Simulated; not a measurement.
# BN: a strain scan, part 2 of 2

Aim: for BN, strain the cell along the Voigt pattern (1, 1, 0, 0, 0, 0).

DFT r2SCAN, scalar-relativistic, plane waves, PAW.

## Step 9: Point ε = -0.1125

Contents of input.yaml:

```yaml
crystal:
  lattice:
    - [2.2666213965, 0.0, 0.0]
    - [-1.1333106983, 1.9629517101, 0.0]
    - [0.0, 0.0, 4.226855]
  atoms:
    - { symbol: B, position: [0.6666666667, 0.3333333333, 0.999724] }
    - { symbol: B, position: [0.3333333333, 0.6666666667, 0.499724] }
    - { symbol: "N", position: [0.6666666667, 0.3333333333, 0.625276] }
    - { symbol: "N", position: [0.3333333333, 0.6666666667, 0.125276] }
basis:
  ecutwfc: 500
kpoints:
  mp_grid: { grid: [12, 12, 6] }
hamiltonian:
  xc: r2scan
scf:
  occupations: { method: gaussian, width: 0.05 }
output:
  forces: true
  stress: true
  eigenvalues: true
  write_density: true
  write_potential: true
  elf: true
  volumetric_format: npy
```

Run with:

```bash
dft run input.yaml --threads 1 --pin off --max-ram 2560MiB --backend cpu --events-out ev --progress --plain --runs-dir out
```

Standard output, shortened:

```text
Warning: RAYON_NUM_THREADS=1 ignored (pool sized by the plan → 1); use --threads N
[...]
Pseudopotentials: kind: paw
Pseudopotential: B, paw, valence charge 3, recommended cutoff 500 eV (meta_gga), B.paw
Pseudopotential: N, paw, valence charge 5, recommended cutoff 500 eV (meta_gga), N.paw
Functional definition: r2SCAN
[...]
Crystal: 4 atoms, lattice volume = 18.806 Å³
Basis set: ecut = 500 eV, 465 PW (Γ), exchange–correlation on 72×72×128 points (64 copies of the dense FFT grid, shifted against one another)
Bands: 12, of which v1, the nominal top of the filled ones, is band 8 counted from 1 (7 counted from 0)
Symmetry: 12 space group operations
Space group: P63mc (ITA 186), of the structure as read, at distance tolerance 2.7e-5 Å
k-points: 76 of 864 (time reversal used)
[...]
SCF iter   1: F=—  HF=-1085.086414 eV  |F-HF|=—  |Δ(HF+E_count)|=         —  Δρ=1.39e-2  dr2=1.72e-2  dr2_τ=1.23e0  ethr=1.77e-3  ⟨swp⟩=6.3  Hψ=5825  notcnv=0
[...]
SCF iter   7: F=-1085.347784 eV  HF=-1085.347784 eV  |F-HF|=1.26e-9  |Δ(HF+E_count)|=   1.55e-7  Δρ=2.04e-5  dr2=4.07e-8  dr2_τ=2.10e-9  ethr=6.25e-10  ⟨swp⟩=6.4  Hψ=5978  notcnv=0
[...]
SCF converged after 7 iterations
Free energy (F): -1085.347784 eV
[...]
E sigma→0 (E₀):  -1085.347784 eV
Fermi energy:    17.925528 eV
[...]
--- Forces (eV/Å), atoms counted from 1 ---
  atom   1  B     -0.00000000    -0.00000000    -1.13483149
  atom   2  B      0.00000000     0.00000000    -1.13483149
  atom   3  N      0.00000000    -0.00000000     1.13467267
  atom   4  N     -0.00000000     0.00000000     1.13467267
[...]
--- Stress (GPa, compression-positive) ---
      207.311493      -0.000000      -0.000000
       -0.000000     207.311493       0.000000
       -0.000000       0.000000      14.435895
  P = ⅓ Tr σ = 143.0196 GPa (1430.196 kbar)
--- Band table (eV; the first three rows and the last of 76) ---
  k-point 0: bands = ["-9.1920", "-5.0674", "1.2248", "13.8255", "13.8255", "14.0007", "15.6117", "15.6117", "21.5547", "26.9246", "26.9246", "30.2775"]
[...]
```

Run time: 8.6 s. Hardware: 1 thread of Intel Xeon at 2.50GHz (Skylake/Cascade Lake), shared host; peak memory 0.37 GiB.

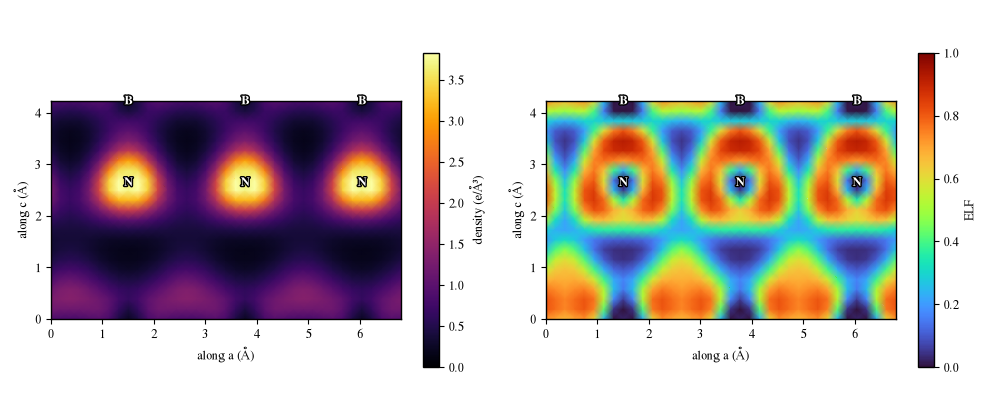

Density (left) and ELF (right) in a lattice plane of the grid's cell (edges 2.27 and 4.23 Å, at 0.333 of the third edge), which holds B and N. Only atoms in the plane are labelled. Both are smooth fields of the valence electrons: close to the nuclei they are not physical.

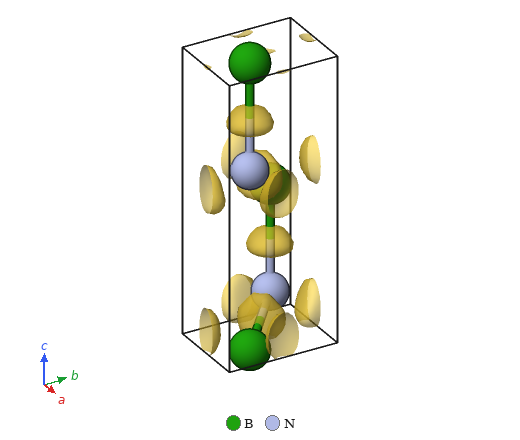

Surface of ELF = 0.85, drawn in one cell.

Outside the cores ELF peaks at 0.93 on the B–N line, 0.7 Å from B.

## Step 10: Point ε = 0.0750

input.yaml: that of step 9 with these lines changed.

```diff
@@ -2,4 +2,4 @@
   lattice:
-    - [2.2666213965, 0.0, 0.0]
-    - [-1.1333106983, 1.9629517101, 0.0]
+    - [2.7454850718, 0.0, 0.0]
+    - [-1.3727425359, 2.3776598179, 0.0]
     - [0.0, 0.0, 4.226855]
@@ -22,5 +22 @@
   eigenvalues: true
-  write_density: true
-  write_potential: true
-  elf: true
-  volumetric_format: npy
```

Run with:

```bash
dft run input.yaml --threads 1 --pin off --max-ram 2560MiB --backend cpu --events-out ev --progress --plain --runs-dir out
```

Standard output, shortened:

```text
Warning: RAYON_NUM_THREADS=1 ignored (pool sized by the plan → 1); use --threads N
[...]
[... 4 set-up lines as earlier in the session ...]
[...]
Crystal: 4 atoms, lattice volume = 27.592 Å³
Basis set: ecut = 500 eV, 687 PW (Γ), exchange–correlation on 96×96×128 points (64 copies of the dense FFT grid, shifted against one another)
Bands: 12, of which v1, the nominal top of the filled ones, is band 8 counted from 1 (7 counted from 0)
[... 1 set-up line as earlier in the session ...]
Space group: P63mc (ITA 186), of the structure as read, at distance tolerance 3.0e-5 Å
k-points: 76 of 864 (time reversal used)
[...]
SCF iter   1: F=—  HF=-1086.945320 eV  |F-HF|=—  |Δ(HF+E_count)|=         —  Δρ=9.72e-3  dr2=1.93e-2  dr2_τ=4.26e-1  ethr=1.77e-3  ⟨swp⟩=5.9  Hψ=5133  notcnv=0
[...]
SCF iter   7: F=-1087.089721 eV  HF=-1087.089721 eV  |F-HF|=2.37e-9  |Δ(HF+E_count)|=   5.52e-9  Δρ=5.56e-6  dr2=7.05e-9  dr2_τ=8.60e-11  ethr=6.25e-10  ⟨swp⟩=4.8  Hψ=3869  notcnv=0
[...]
SCF converged after 7 iterations
Free energy (F): -1087.089721 eV
[...]
E sigma→0 (E₀):  -1087.089721 eV
Fermi energy:    11.786883 eV
[...]
--- Forces (eV/Å), atoms counted from 1 ---
  atom   1  B     -0.00000000     0.00000000    -0.20040931
  atom   2  B     -0.00000000     0.00000000    -0.20040931
  atom   3  N      0.00000000    -0.00000000     0.20041463
  atom   4  N      0.00000000     0.00000000     0.20041463
[...]
--- Stress (GPa, compression-positive) ---
      -60.010846       0.000000       0.000000
       -0.000000     -60.010846       0.000000
       -0.000000       0.000000     -11.401899
  P = ⅓ Tr σ = -43.8079 GPa (-438.079 kbar)
--- Band table (eV; the first three rows and the last of 76) ---
  k-point 0: bands = ["-10.9633", "-6.8686", "-0.9829", "6.4120", "6.4120", "8.5925", "8.8095", "8.8095", "15.7944", "16.6214", "16.6214", "17.1771"]
[...]
```

Wall time 11 s (1 thread of Intel Xeon at 2.50GHz (Skylake/Cascade Lake), shared host); peak memory 0.42 GiB.

## Step 11: ε = -0.0375

input.yaml: that of step 10 with these lines changed.

```diff
@@ -2,4 +2,4 @@
   lattice:
-    - [2.7454850718, 0.0, 0.0]
-    - [-1.3727425359, 2.3776598179, 0.0]
+    - [2.4581668666, 0.0, 0.0]
+    - [-1.2290834333, 2.1288349532, 0.0]
     - [0.0, 0.0, 4.226855]
@@ -22 +22,5 @@
   eigenvalues: true
+  write_density: true
+  write_potential: true
+  elf: true
+  volumetric_format: npy
```

Run with:

```bash
dft run input.yaml --threads 1 --pin off --max-ram 2560MiB --backend cpu --events-out ev --progress --plain --runs-dir out
```

Standard output, shortened:

```text
[...]
SCF converged after 7 iterations
Free energy (F): -1087.734228 eV
[...]
E sigma→0 (E₀):  -1087.734228 eV
Fermi energy:    15.071809 eV
[...]
--- Forces (eV/Å), atoms counted from 1 ---
  atom   1  B     -0.00000000     0.00000000    -0.09161148
  atom   2  B      0.00000000    -0.00000000    -0.09161148
  atom   3  N      0.00000000    -0.00000000     0.09155398
  atom   4  N     -0.00000000     0.00000000     0.09155398
[...]
--- Stress (GPa, compression-positive) ---
       43.721725      -0.000000      -0.000000
       -0.000000      43.721725      -0.000000
       -0.000000      -0.000000      -0.680960
  P = ⅓ Tr σ = 28.9208 GPa (289.208 kbar)
--- Band table (eV; the first three rows and the last of 76) ---
  k-point 0: bands = ["-9.9982", "-5.8196", "0.2274", "10.2763", "10.2763", "11.8144", "12.3299", "12.3299", "20.6767", "22.0913", "22.0913", "24.2023"]
[...]
```

It took 9.7 s on 1 thread of Intel Xeon at 2.50GHz (Skylake/Cascade Lake), shared host; peak memory 0.38 GiB.

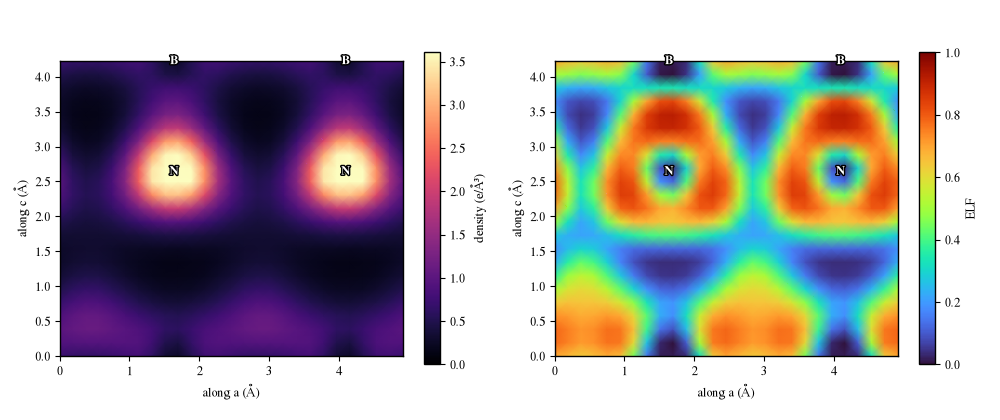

Density (left) and ELF (right) in a lattice plane of the grid's cell (edges 2.46 and 4.23 Å, at 0.333 of the third edge), which holds B and N. Only atoms in the plane are labelled. Both are smooth fields of the valence electrons: close to the nuclei they are not physical.

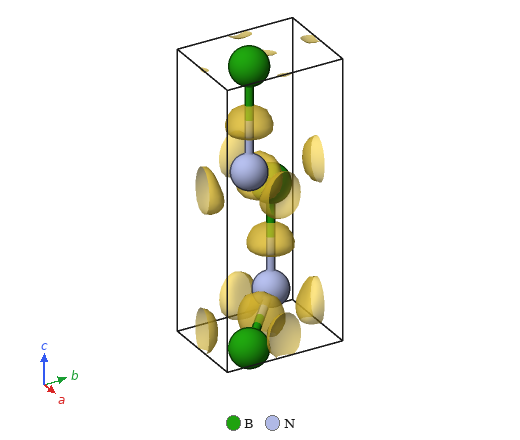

Surface of ELF = 0.85, drawn in one cell.

Maxima of ELF outside the ion cores: 0.92 on the B–N line, 0.7 Å from B.

## Step 12: ε = 0.1312

input.yaml: that of step 11 with these lines changed.

```diff
@@ -2,4 +2,4 @@
   lattice:
-    - [2.4581668666, 0.0, 0.0]
-    - [-1.2290834333, 2.1288349532, 0.0]
+    - [2.8890164774, 0.0, 0.0]
+    - [-1.4445082387, 2.5019616614, 0.0]
     - [0.0, 0.0, 4.226855]
@@ -22,5 +22 @@
   eigenvalues: true
-  write_density: true
-  write_potential: true
-  elf: true
-  volumetric_format: npy
```

Run with:

```bash
dft run input.yaml --threads 1 --pin off --max-ram 2560MiB --backend cpu --events-out ev --progress --plain --runs-dir out
```

Standard output, shortened:

```text
[...]
SCF converged after 7 iterations
Free energy (F): -1085.785780 eV
[...]
E sigma→0 (E₀):  -1085.785780 eV
Fermi energy:    10.001363 eV
[...]
--- Forces (eV/Å), atoms counted from 1 ---
  atom   1  B      0.00000000     0.00000000    -0.59241326
  atom   2  B     -0.00000000    -0.00000000    -0.59241326
  atom   3  N      0.00000000     0.00000000     0.59240329
  atom   4  N     -0.00000000    -0.00000000     0.59240329
[...]
--- Stress (GPa, compression-positive) ---
      -78.516307       0.000000       0.000000
        0.000000     -78.516307       0.000000
       -0.000000       0.000000     -14.887351
  P = ⅓ Tr σ = -57.3067 GPa (-573.067 kbar)
--- Band table (eV; the first three rows and the last of 76) ---
  k-point 0: bands = ["-11.3769", "-7.3997", "-1.4898", "4.9419", "4.9419", "7.0772", "7.4793", "7.4793", "12.6014", "13.9901", "14.4762", "14.4762"]
[...]
```

It took 8.5 s on 1 thread of Intel Xeon at 2.50GHz (Skylake/Cascade Lake), shared host; peak memory 0.42 GiB.

## Step 13: All points together

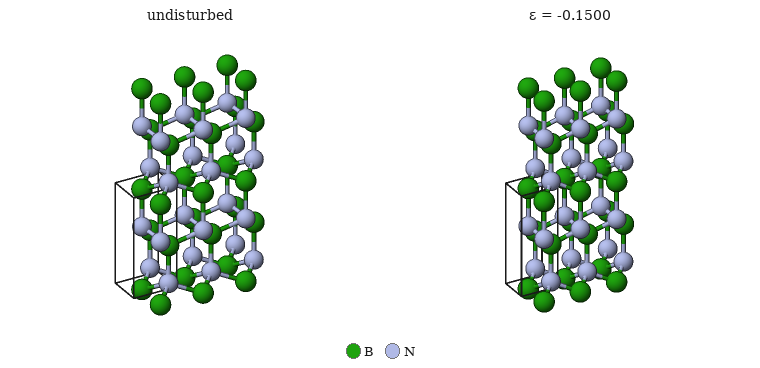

The undisturbed cell and the costliest point of the scan, at one scale, with neighbouring cells.

All points in order; energies are free energies above the reference cell:

```tsv
ε	ΔE (meV/atom)	stress on the pattern (GPa)	pressure (GPa)	gap on the mesh (eV)
-0.1500	1299.3	-677.66	235.1	4.00
-0.1125	646.0	-414.62	143.0	4.63
-0.0750	249.1	-224.06	76.5	5.11
-0.0375	49.4	-87.44	28.9	5.48
0.0000	0.0	9.04	-4.7	5.76
0.0375	63.6	75.64	-28.1	5.94
0.0750	210.5	120.02	-43.8	5.96
0.1125	417.1	147.90	-53.9	5.34
0.1312	536.5	157.03	-57.3	5.04
0.1500	664.7	163.61	-59.9	4.57
```

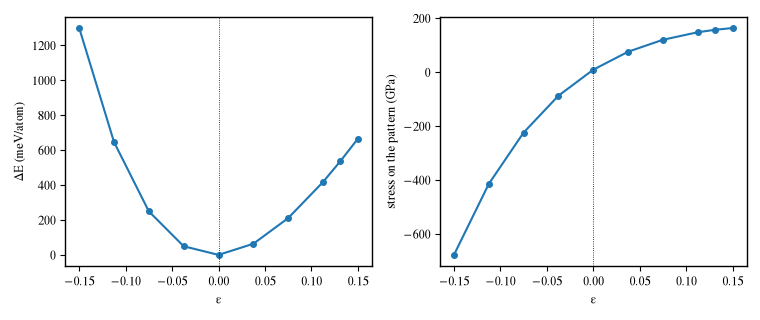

ΔE and stress on the pattern along the scan.

## Step 14: Outcome

The summary covers parts 1 to 2.

| quantity | value |
| --- | --- |
| slope of the stress at ε = 0, over ±0.0375 | 2175 GPa |

In words: The slope of the stress at zero strain, 2175 GPa, estimates C11 + C22 + 2 C12 with clamped ions in this Cartesian frame; letting the atoms relax could not make it stiffer. The step is wide, so higher orders mix in. The reference stands under -4.7 GPa, so this is no zero-stress constant. The undisturbed cell stays the lowest of the sampled points. Compression costs more than tension: 1299.3 against 664.7 meV/atom at the ends. The gap on the mesh stays between 4.00 and 5.96 eV.
